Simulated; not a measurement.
# C₃H₉AlF₂Si: one molecule under many settings

How do the results and run time of C₃H₉AlF₂Si respond when the settings are drawn wide?

Program: an electronic-structure code, Gaussian basis. Level of theory: the settings change from run to run. These are calculated values, not measurements.

## 1. The molecule

The geometry comes from an earlier relaxation with PBE0-D4 in a triple-zeta def2 set; it is a stationary point, not always the lowest conformer.

SMILES `C[Si](C)(C)[Al]([F])[F]`, 16 atoms, charge 0, spin multiplicity 1.

Atoms are counted from 1 here; the program's logs count them from 0.

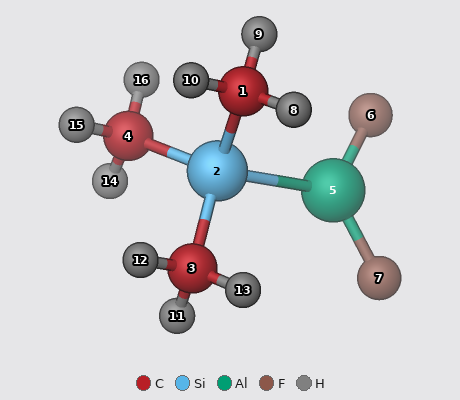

The structure; carbon red, silicon blue, aluminium teal, fluorine brown, hydrogen grey; atoms are numbered from 1 in the order of the file.

## 2. SVWN5/def2-TZVP

Options: unrestricted orbitals.

Input file in.yaml:

```yaml
crystal:
  periodic: [false, false, false]
  atoms:
    - {symbol: C, position_ang: [0.346396, 0.841101, 1.651058]}
    - {symbol: Si, position_ang: [0.010893, -0.025155, 0.016390]}
    - {symbol: C, position_ang: [1.397981, -1.231428, -0.364620]}
    - {symbol: C, position_ang: [-1.624226, -0.946754, 0.132470]}
    - {symbol: Al, position_ang: [-0.146236, 1.655332, -1.762209]}
    - {symbol: F, position_ang: [-1.262478, 2.870332, -1.704784]}
    - {symbol: F, position_ang: [0.834959, 1.662949, -3.089322]}
    - {symbol: H, position_ang: [1.303408, 1.368188, 1.641178]}
    - {symbol: H, position_ang: [-0.436153, 1.565878, 1.887480]}
    - {symbol: H, position_ang: [0.378605, 0.105241, 2.460752]}
    - {symbol: H, position_ang: [1.228751, -1.749720, -1.311251]}
    - {symbol: H, position_ang: [1.467854, -1.985575, 0.425473]}
    - {symbol: H, position_ang: [2.362885, -0.723620, -0.431561]}
    - {symbol: H, position_ang: [-1.849637, -1.488592, -0.789085]}
    - {symbol: H, position_ang: [-1.582481, -1.676017, 0.947632]}
    - {symbol: H, position_ang: [-2.453521, -0.264958, 0.334600]}
basis:
  gaussian: {orbitals: def2-TZVP}
magnetization: {spin_polarized: true, initial_magnetization: 0}
hamiltonian: {xc: {name: SVWN5}}
```

Command:

```
$ dft run in.yaml --threads 2 --pin off --events-out ev --progress --plain --max-ram 20480MiB --backend cuda --devices 0, --max-vram 18GiB
```

Output:

```text
Functional definition: SVWN5
  name "SVWN5"
  cite "Dirac, Proc. Camb. Phil. Soc. 26, 376 (1930) doi:10.1017/S0305004100016108"
  cite "Slater, Phys. Rev. 81, 385 (1951) doi:10.1103/PhysRev.81.385"
  cite "Vosko, Wilk & Nusair, Can. J. Phys. 58, 1200 (1980) doi:10.1139/p80-159"
  exchange = slater_x
  correlation = vwn5_c
1759 factors; their error is unknown
mean field evaluation 1: about -23021.6266 eV, gradient 8.3e1 eV
mean field evaluation 2: about -22951.7097 eV, gradient 1.4e2 eV
mean field evaluation 4: about -23049.9159 eV, gradient 1.2e1 eV
mean field evaluation 8: about -23050.4714 eV, gradient 2.6e-1 eV
mean field evaluation 16: about -23050.4352 eV, gradient 2.8e-3 eV
mean field -23050.43521244 eV, -847.0878699111 hartree, gradient 4.7e-5 eV, S^2 0.000000; 0 other end points of the search recorded, 0 dependent functions left out
reference -23050.43526502 eV, -847.0878718432 hartree; 36, 36 occupied and 247, 247 virtual orbitals, 1759 factors
Total energy: -23050.43526502 eV, -847.0878718432 hartree
```

Wall time 2.6 s (1 × H100 (card shared with other runs) with 2 threads of AMD EPYC 7R13, shared host); peak host memory 0.86 GiB.

⟨S²⟩ 0.000.

## 3. wB97X/def2-mTZVP

Set apart from the defaults: atoms shaken by 0.08 Å.

Input file in.yaml:

```yaml
crystal:
  periodic: [false, false, false]
  atoms:
    - {symbol: C, position_ang: [0.370545, 0.687997, 1.627787]}
    - {symbol: Si, position_ang: [-0.017682, 0.117669, -0.032538]}
    - {symbol: C, position_ang: [1.284886, -1.219786, -0.308680]}
    - {symbol: C, position_ang: [-1.657483, -1.042067, 0.240769]}
    - {symbol: Al, position_ang: [-0.158636, 1.609702, -1.801162]}
    - {symbol: F, position_ang: [-1.265876, 2.845832, -1.707560]}
    - {symbol: F, position_ang: [0.784138, 1.709320, -3.058482]}
    - {symbol: H, position_ang: [1.261439, 1.337500, 1.802106]}
    - {symbol: H, position_ang: [-0.536456, 1.671539, 1.800133]}
    - {symbol: H, position_ang: [0.329203, 0.065707, 2.443358]}
    - {symbol: H, position_ang: [1.226712, -1.812209, -1.133149]}
    - {symbol: H, position_ang: [1.324820, -1.984441, 0.420652]}
    - {symbol: H, position_ang: [2.269469, -0.845399, -0.593965]}
    - {symbol: H, position_ang: [-1.832897, -1.481774, -0.877045]}
    - {symbol: H, position_ang: [-1.465268, -1.822052, 0.810275]}
    - {symbol: H, position_ang: [-2.357861, -0.148056, 0.447663]}
basis:
  gaussian: {orbitals: def2-mTZVP}
hamiltonian: {xc: {name: wB97X}}
```

Command:

```
$ dft run in.yaml --threads 2 --pin off --events-out ev --progress --plain --max-ram 20480MiB --backend cpu
```

Output (excerpt; [...] marks lines left out):

```text
Functional definition: wB97X
  name "wB97X"
  cite "Chai & Head-Gordon, J. Chem. Phys. 128, 084106 (2008) doi:10.1063/1.2834918"
  cite "Becke, J. Chem. Phys. 107, 8554 (1997) doi:10.1063/1.475007"
[...]
  # The coefficients of nought are those of the uniform gas.
[...]
      + exact_x_lr(omega)
[...]
      + integral(e_c_pw_opposite_spin*poly(b97_u_opposite, 1, cos1, cos2, cos3, cos4))
1691 factors; their error is unknown
462 factors; integrals over basis functions are off by at most 7.5e-6 eV
[...]
mean field -23169.83795057 eV, -851.4758396032 hartree, gradient 1.6e-5 eV, S^2 0.000000; 0 other end points of the search recorded, 0 dependent functions left out
reference -23169.83790427 eV, -851.4758379018 hartree; 36, 36 occupied and 130, 130 virtual orbitals, 1691 factors
Total energy: -23169.83790427 eV, -851.4758379018 hartree
```

It took 9.6 s on 2 threads of AMD EPYC 7R13, shared host; peak memory 0.59 GiB.

## 4. MP2/aug-cc-pVDZ

Options: charge +1, multiplicity 2.

Input file in.yaml:

```yaml
crystal:
  periodic: [false, false, false]
  atoms:
    - {symbol: C, position_ang: [0.346396, 0.841101, 1.651058]}
    - {symbol: Si, position_ang: [0.010893, -0.025155, 0.016390]}
    - {symbol: C, position_ang: [1.397981, -1.231428, -0.364620]}
    - {symbol: C, position_ang: [-1.624226, -0.946754, 0.132470]}
    - {symbol: Al, position_ang: [-0.146236, 1.655332, -1.762209]}
    - {symbol: F, position_ang: [-1.262478, 2.870332, -1.704784]}
    - {symbol: F, position_ang: [0.834959, 1.662949, -3.089322]}
    - {symbol: H, position_ang: [1.303408, 1.368188, 1.641178]}
    - {symbol: H, position_ang: [-0.436153, 1.565878, 1.887480]}
    - {symbol: H, position_ang: [0.378605, 0.105241, 2.460752]}
    - {symbol: H, position_ang: [1.228751, -1.749720, -1.311251]}
    - {symbol: H, position_ang: [1.467854, -1.985575, 0.425473]}
    - {symbol: H, position_ang: [2.362885, -0.723620, -0.431561]}
    - {symbol: H, position_ang: [-1.849637, -1.488592, -0.789085]}
    - {symbol: H, position_ang: [-1.582481, -1.676017, 0.947632]}
    - {symbol: H, position_ang: [-2.453521, -0.264958, 0.334600]}
basis:
  gaussian: {orbitals: aug-cc-pVDZ}
total_charge: 1
magnetization: {spin_polarized: true, initial_magnetization: 1}
hamiltonian: {xc: {name: HF}}
correlation: {method: mp2}
output: {forces: true}
```

Launched as before.

Output (excerpt; [...] marks lines left out):

```text
Functional definition: HF
  name "HF"
  cite "Fock, Z. Phys. 61, 126 (1930) doi:10.1007/BF01340294"
  parent pbe
[...]
2438 factors; integrals over basis functions are off by at most 9.8e-4 eV
[...]
mean field -23087.94792203 eV, -848.4664365615 hartree, gradient 3.3e-6 eV, S^2 0.756179; 4 other end points of the search recorded, 0 dependent functions left out
15 core orbitals not correlated: weight in the atoms' cores, before any rotation towards them, 1.000 or more for the frozen orbitals, at most 0.000 for the correlated occupied ones
reference -23087.94792203 eV, -848.4664365615 hartree; 21, 20 occupied and 214, 215 virtual orbitals, 2438 factors
second order -27.60992783 eV of doubles, -0.00000000 eV of singles
[...]
Total energy: -23115.55784987 eV, -849.4810826947 hartree
Atom 0 at     0.346396     0.841101     1.651058 Å, force     0.023226     1.266613    -0.717590 eV/Å
[...]
Atom 6 at     0.834959     1.662949    -3.089322 Å, force     0.353890    -0.567224     0.197755 eV/Å
Atom 7 at     1.303408     1.368188     1.641178 Å, force     0.300740     0.163651     0.104959 eV/Å
Atom 8 at    -0.436153     1.565878     1.887480 Å, force    -0.219675     0.229362     0.187151 eV/Å
Atom 9 at     0.378605     0.105241     2.460752 Å, force    -0.071173    -0.601173    -0.029361 eV/Å
Atom 10 at     1.228751    -1.749720    -1.311251 Å, force     0.013854    -0.242989    -0.269326 eV/Å
Atom 11 at     1.467854    -1.985575     0.425473 Å, force    -0.320286    -0.066540     0.488144 eV/Å
Atom 12 at     2.362885    -0.723620    -0.431561 Å, force     0.354867     0.069336    -0.004928 eV/Å
Atom 13 at    -1.849637    -1.488592    -0.789085 Å, force    -0.138903    -0.238056    -0.234190 eV/Å
Atom 14 at    -1.582481    -1.676017     0.947632 Å, force     0.460237    -0.122802     0.377270 eV/Å
Atom 15 at    -2.453521    -0.264958     0.334600 Å, force    -0.331558     0.131506     0.104744 eV/Å
Dipole moment:     0.072871    -0.726742     0.763837 e Å
```

Wall time 88 s (2 threads of AMD EPYC 7R13, shared host); peak memory 1.4 GiB.

Largest force 4.777 eV/Å, ⟨S²⟩ 0.756.

## 5. BHLYP/cc-pVTZ

Set apart from the defaults: atoms shaken by 0.03 Å, D3(BJ) with three-body dispersion.

Input file in.yaml:

```yaml
crystal:
  periodic: [false, false, false]
  atoms:
    - {symbol: C, position_ang: [0.340914, 0.808505, 1.620077]}
    - {symbol: Si, position_ang: [-0.015752, -0.020058, 0.068424]}
    - {symbol: C, position_ang: [1.371008, -1.226890, -0.327907]}
    - {symbol: C, position_ang: [-1.633726, -0.960036, 0.121853]}
    - {symbol: Al, position_ang: [-0.179240, 1.662402, -1.787863]}
    - {symbol: F, position_ang: [-1.246844, 2.915061, -1.714282]}
    - {symbol: F, position_ang: [0.897392, 1.693280, -3.117547]}
    - {symbol: H, position_ang: [1.238063, 1.332491, 1.660198]}
    - {symbol: H, position_ang: [-0.447235, 1.529530, 1.900682]}
    - {symbol: H, position_ang: [0.389100, 0.034969, 2.402415]}
    - {symbol: H, position_ang: [1.245036, -1.775109, -1.327223]}
    - {symbol: H, position_ang: [1.489346, -1.983748, 0.462286]}
    - {symbol: H, position_ang: [2.348031, -0.699988, -0.424523]}
    - {symbol: H, position_ang: [-1.854242, -1.483392, -0.823458]}
    - {symbol: H, position_ang: [-1.583563, -1.698752, 0.960832]}
    - {symbol: H, position_ang: [-2.469020, -0.273299, 0.302399]}
basis:
  gaussian: {orbitals: cc-pVTZ}
hamiltonian: {xc: {name: BHLYP}, dispersion: d3bjatm}
```

Command:

```
$ dft run in.yaml --threads 2 --pin off --events-out ev --progress --plain --max-ram 20480MiB --backend cuda --devices 0, --max-vram 18GiB
```

Output:

```text
Functional definition: BHLYP
  name "BHLYP"
  cite "Becke, J. Chem. Phys. 98, 1372 (1993) doi:10.1063/1.464304"
  cite "Becke, Phys. Rev. A 38, 3098 (1988) doi:10.1103/PhysRevA.38.3098"
  cite "Lee, Yang & Parr, Phys. Rev. B 37, 785 (1988) doi:10.1103/PhysRevB.37.785"
  parameter a = 0.5
  exchange = (1 - a)*b88_x + a*exact_x
  correlation = lyp_c
2078 factors; their error is unknown
mean field evaluation 1: about -23158.9965 eV, gradient 7.9e1 eV
mean field evaluation 2: about -23159.0143 eV, gradient 8.4e1 eV
mean field evaluation 4: about -23170.9986 eV, gradient 2.4e0 eV
mean field evaluation 8: about -23171.0111 eV, gradient 5.6e-2 eV
mean field evaluation 16: about -23171.1505 eV, gradient 4.2e-5 eV
mean field -23171.15046247 eV, -851.5240735257 hartree, gradient 4.2e-5 eV, S^2 0.000000; 0 other end points of the search recorded, 0 dependent functions left out
reference -23171.15069575 eV, -851.5240820989 hartree; 36, 36 occupied and 308, 308 virtual orbitals, 2078 factors
Total energy: -23171.68699983 eV, -851.5437909102 hartree
```

Wall time 2.1 s (1 × H100 (card shared with other runs) with 2 threads of AMD EPYC 7R13, shared host); peak host memory 0.85 GiB.

## 6. CAM-B3LYP/x2c-TZVPPall

This run has a grid of angular degree 11.

Input file in.yaml:

```yaml
crystal:
  periodic: [false, false, false]
  atoms:
    - {symbol: C, position_ang: [0.346396, 0.841101, 1.651058]}
    - {symbol: Si, position_ang: [0.010893, -0.025155, 0.016390]}
    - {symbol: C, position_ang: [1.397981, -1.231428, -0.364620]}
    - {symbol: C, position_ang: [-1.624226, -0.946754, 0.132470]}
    - {symbol: Al, position_ang: [-0.146236, 1.655332, -1.762209]}
    - {symbol: F, position_ang: [-1.262478, 2.870332, -1.704784]}
    - {symbol: F, position_ang: [0.834959, 1.662949, -3.089322]}
    - {symbol: H, position_ang: [1.303408, 1.368188, 1.641178]}
    - {symbol: H, position_ang: [-0.436153, 1.565878, 1.887480]}
    - {symbol: H, position_ang: [0.378605, 0.105241, 2.460752]}
    - {symbol: H, position_ang: [1.228751, -1.749720, -1.311251]}
    - {symbol: H, position_ang: [1.467854, -1.985575, 0.425473]}
    - {symbol: H, position_ang: [2.362885, -0.723620, -0.431561]}
    - {symbol: H, position_ang: [-1.849637, -1.488592, -0.789085]}
    - {symbol: H, position_ang: [-1.582481, -1.676017, 0.947632]}
    - {symbol: H, position_ang: [-2.453521, -0.264958, 0.334600]}
basis:
  gaussian: {orbitals: x2c-TZVPPall, final_grid: {core_spheres: 5, valence_spheres: 4, degree: 11}}
hamiltonian: {xc: {name: CAM-B3LYP}}
output: {forces: true}
```

Launched as before.

Output (excerpt; [...] marks lines left out):

```text
Functional definition: CAM-B3LYP
  name "CAM-B3LYP"
  cite "Yanai, Tew & Handy, Chem. Phys. Lett. 393, 51 (2004) doi:10.1016/j.cplett.2004.06.011"
  cite "Iikura, Tsuneda, Yanai & Hirao, J. Chem. Phys. 115, 3540 (2001) doi:10.1063/1.1383587"
  cite "Becke, Phys. Rev. A 38, 3098 (1988) doi:10.1103/PhysRevA.38.3098"
  cite "Lee, Yang & Parr, Phys. Rev. B 37, 785 (1988) doi:10.1103/PhysRevB.37.785"
  cite "Vosko, Wilk & Nusair, Can. J. Phys. 58, 1200 (1980) doi:10.1139/p80-159"
[...]
  # Exact exchange under (alpha + beta erf(omega r))/r, Becke's under what is left of 1/r.
[...]
1971 factors; their error is unknown
495 factors; integrals over basis functions are off by at most 1.0e-5 eV
[...]
mean field -23207.70676446 eV, -852.8674928452 hartree, gradient 5.5e-5 eV, S^2 0.000000; 0 other end points of the search recorded, 0 dependent functions left out
[...]
Atom 6 at     0.834959     1.662949    -3.089322 Å, force    -0.057807     0.059353     0.001168 eV/Å
Atom 7 at     1.303408     1.368188     1.641178 Å, force    -0.091061    -0.009426     0.027235 eV/Å
Atom 8 at    -0.436153     1.565878     1.887480 Å, force     0.069701    -0.028258     0.051303 eV/Å
Atom 9 at     0.378605     0.105241     2.460752 Å, force     0.024846     0.035989    -0.029808 eV/Å
Atom 10 at     1.228751    -1.749720    -1.311251 Å, force     0.021193     0.000535     0.087565 eV/Å
Atom 11 at     1.467854    -1.985575     0.425473 Å, force     0.034513     0.010710    -0.067509 eV/Å
Atom 12 at     2.362885    -0.723620    -0.431561 Å, force    -0.050681    -0.067604     0.021013 eV/Å
Atom 13 at    -1.849637    -1.488592    -0.789085 Å, force    -0.016275     0.048072     0.077867 eV/Å
Atom 14 at    -1.582481    -1.676017     0.947632 Å, force    -0.002675     0.008271    -0.054007 eV/Å
Atom 15 at    -2.453521    -0.264958     0.334600 Å, force    -0.001676    -0.097298    -0.008216 eV/Å
Dipole moment:     0.049109    -0.459003     0.478905 e Å
```

It took 3.2 s on 1 × H100 (card shared with other runs) with 2 threads of AMD EPYC 7R13, shared host; peak host memory 0.94 GiB.

Largest force 0.167 eV/Å, dipole 3.19 D.

## 7. CAM-B3LYP/def2-SVPD

Set apart from the defaults: atoms shaken by 0.03 Å, D3(BJ) dispersion.

Input file in.yaml:

```yaml
crystal:
  periodic: [false, false, false]
  atoms:
    - {symbol: C, position_ang: [0.317306, 0.857514, 1.680086]}
    - {symbol: Si, position_ang: [0.039325, -0.008909, 0.045217]}
    - {symbol: C, position_ang: [1.352109, -1.219192, -0.309329]}
    - {symbol: C, position_ang: [-1.659059, -0.953995, 0.151188]}
    - {symbol: Al, position_ang: [-0.115823, 1.693077, -1.737449]}
    - {symbol: F, position_ang: [-1.242937, 2.838692, -1.699023]}
    - {symbol: F, position_ang: [0.848709, 1.671975, -3.104194]}
    - {symbol: H, position_ang: [1.279274, 1.378079, 1.726968]}
    - {symbol: H, position_ang: [-0.476944, 1.540702, 1.888619]}
    - {symbol: H, position_ang: [0.369896, 0.133880, 2.457967]}
    - {symbol: H, position_ang: [1.253317, -1.737416, -1.274876]}
    - {symbol: H, position_ang: [1.466352, -1.980251, 0.413302]}
    - {symbol: H, position_ang: [2.400640, -0.765807, -0.455085]}
    - {symbol: H, position_ang: [-1.826743, -1.527914, -0.765906]}
    - {symbol: H, position_ang: [-1.589073, -1.670292, 0.964323]}
    - {symbol: H, position_ang: [-2.465626, -0.280399, 0.294398]}
basis:
  gaussian: {orbitals: def2-SVPD}
hamiltonian: {xc: {name: CAM-B3LYP}, dispersion: d3bj}
```

Command:

```
$ dft run in.yaml --threads 2 --pin off --events-out ev --progress --plain --max-ram 20480MiB --backend cpu
```

Output (excerpt; [...] marks lines left out):

```text
Functional definition: CAM-B3LYP
  name "CAM-B3LYP"
  cite "Yanai, Tew & Handy, Chem. Phys. Lett. 393, 51 (2004) doi:10.1016/j.cplett.2004.06.011"
  cite "Iikura, Tsuneda, Yanai & Hirao, J. Chem. Phys. 115, 3540 (2001) doi:10.1063/1.1383587"
  cite "Becke, Phys. Rev. A 38, 3098 (1988) doi:10.1103/PhysRevA.38.3098"
  cite "Lee, Yang & Parr, Phys. Rev. B 37, 785 (1988) doi:10.1103/PhysRevB.37.785"
  cite "Vosko, Wilk & Nusair, Can. J. Phys. 58, 1200 (1980) doi:10.1139/p80-159"
[...]
  # Exact exchange under (alpha + beta erf(omega r))/r, Becke's under what is left of 1/r.
[...]
1928 factors; their error is unknown
817 factors; integrals over basis functions are off by at most 2.3e-5 eV
[...]
mean field -23157.59863216 eV, -851.0260529477 hartree, gradient 2.9e-5 eV, S^2 0.000000; 0 other end points of the search recorded, 0 dependent functions left out
reference -23157.59880932 eV, -851.0260594584 hartree; 36, 36 occupied and 190, 190 virtual orbitals, 1928 factors
Total energy: -23157.92363053 eV, -851.0379964176 hartree
```

It took 8 s on 2 threads of AMD EPYC 7R13, shared host; peak memory 0.77 GiB.

## 8. PBE/cc-pVTZ-DK

Set apart from the defaults: charge +1, multiplicity 2, D4 dispersion.

Input file in.yaml:

```yaml
crystal:
  periodic: [false, false, false]
  atoms:
    - {symbol: C, position_ang: [0.346396, 0.841101, 1.651058]}
    - {symbol: Si, position_ang: [0.010893, -0.025155, 0.016390]}
    - {symbol: C, position_ang: [1.397981, -1.231428, -0.364620]}
    - {symbol: C, position_ang: [-1.624226, -0.946754, 0.132470]}
    - {symbol: Al, position_ang: [-0.146236, 1.655332, -1.762209]}
    - {symbol: F, position_ang: [-1.262478, 2.870332, -1.704784]}
    - {symbol: F, position_ang: [0.834959, 1.662949, -3.089322]}
    - {symbol: H, position_ang: [1.303408, 1.368188, 1.641178]}
    - {symbol: H, position_ang: [-0.436153, 1.565878, 1.887480]}
    - {symbol: H, position_ang: [0.378605, 0.105241, 2.460752]}
    - {symbol: H, position_ang: [1.228751, -1.749720, -1.311251]}
    - {symbol: H, position_ang: [1.467854, -1.985575, 0.425473]}
    - {symbol: H, position_ang: [2.362885, -0.723620, -0.431561]}
    - {symbol: H, position_ang: [-1.849637, -1.488592, -0.789085]}
    - {symbol: H, position_ang: [-1.582481, -1.676017, 0.947632]}
    - {symbol: H, position_ang: [-2.453521, -0.264958, 0.334600]}
basis:
  gaussian: {orbitals: cc-pVTZ-DK}
total_charge: 1
magnetization: {spin_polarized: true, initial_magnetization: 1}
hamiltonian: {xc: {name: PBE}, dispersion: d4}
output: {forces: true}
```

Command:

```
$ dft run in.yaml --threads 2 --pin off --events-out ev --progress --plain --max-ram 20480MiB --backend cuda --devices 0, --max-vram 18GiB
```

Output (excerpt; [...] marks lines left out):

```text
Functional definition: PBE
  name "PBE"
  cite "Perdew, Burke & Ernzerhof, Phys. Rev. Lett. 77, 3865 (1996) doi:10.1103/PhysRevLett.77.3865"
  parent pbe
[...]
1866 factors; their error is unknown
[...]
mean field -23182.95852807 eV, -851.9580119328 hartree, gradient 1.9e-5 eV, S^2 0.751828; 4 other end points of the search recorded, 0 dependent functions left out
[...]
reference -23182.95858473 eV, -851.9580140152 hartree; 36, 35 occupied and 308, 309 virtual orbitals, 1866 factors
Total energy: -23183.29609430 eV, -851.9704172631 hartree
Relativity: scalar
Atom 0 at     0.346396     0.841101     1.651058 Å, force     0.035155     1.220635    -0.646462 eV/Å
Atom 1 at     0.010893    -0.025155     0.016390 Å, force     0.244415    -2.656155     2.811167 eV/Å
Atom 2 at     1.397981    -1.231428    -0.364620 Å, force     0.251951     0.680692    -1.120275 eV/Å
[...]
Atom 6 at     0.834959     1.662949    -3.089322 Å, force     0.241447    -0.466382     0.229087 eV/Å
Atom 7 at     1.303408     1.368188     1.641178 Å, force     0.178719     0.100619     0.095636 eV/Å
Atom 8 at    -0.436153     1.565878     1.887480 Å, force    -0.122275     0.138675     0.146581 eV/Å
Atom 9 at     0.378605     0.105241     2.460752 Å, force    -0.068116    -0.534033    -0.050653 eV/Å
Atom 10 at     1.228751    -1.749720    -1.311251 Å, force     0.030323    -0.171845    -0.154954 eV/Å
Atom 11 at     1.467854    -1.985575     0.425473 Å, force    -0.300276    -0.040287     0.431226 eV/Å
Atom 12 at     2.362885    -0.723620    -0.431561 Å, force     0.231352     0.013818     0.000665 eV/Å
Atom 13 at    -1.849637    -1.488592    -0.789085 Å, force    -0.106280    -0.160893    -0.124387 eV/Å
Atom 14 at    -1.582481    -1.676017     0.947632 Å, force     0.423947    -0.091158     0.325521 eV/Å
Atom 15 at    -2.453521    -0.264958     0.334600 Å, force    -0.220492     0.052993     0.073802 eV/Å
Dipole moment:     0.069869    -0.709602     0.747286 e Å
```

Run time: 5.5 s. Hardware: 1 × H100 (card shared with other runs) with 2 threads of AMD EPYC 7R13, shared host; peak host memory 0.94 GiB.

Largest force 3.875 eV/Å, ⟨S²⟩ 0.752.

(Continued in part 2 of 2.)
